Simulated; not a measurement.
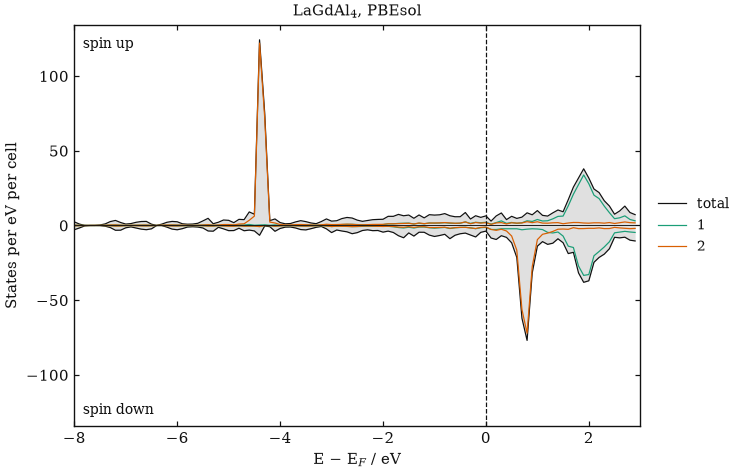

Density of states. Energies are counted from the Fermi level. The partial curves are projected on Löwdin-orthogonalised atomic shells. Spin-down states are drawn negative.

The material is LaGdAl₄ (amorphous cell), 18 atoms in the cell; a = 7.55 Å, b = 7.55 Å, c = 7.55 Å, α = 90.00°, β = 90.00°, γ = 90.00°.

Computed with an electronic-structure code: DFT PBEsol, scalar-relativistic, plane waves, PAW, spin-polarised, 2×2×2 k mesh.

Question: The numbered curves are projections. Which is which? The candidates: Gd, La.

Answer: 1 is La; 2 is Gd.

Question: Metal or insulator, and how many states lie at the Fermi level?

Answer: It is a metal. The density of states at the Fermi level is about 12 per eV and cell (mean within 0.25 eV), or 0.68 per atom.

The run may have settled in a state above the lowest, so this need not be the ground state. The atoms aren't at rest in this cell (largest force 0.9 eV/Å), so the relaxed material can differ. Spin-orbit coupling is left out, which matters for Gd.

Run time: the PBEsol single point behind this (18 atoms in its input) took 48 s of wall time on 8 threads of Arm Neoverse V2, with a peak memory of 3 GiB. The host was shared with other jobs. The program was a development build.
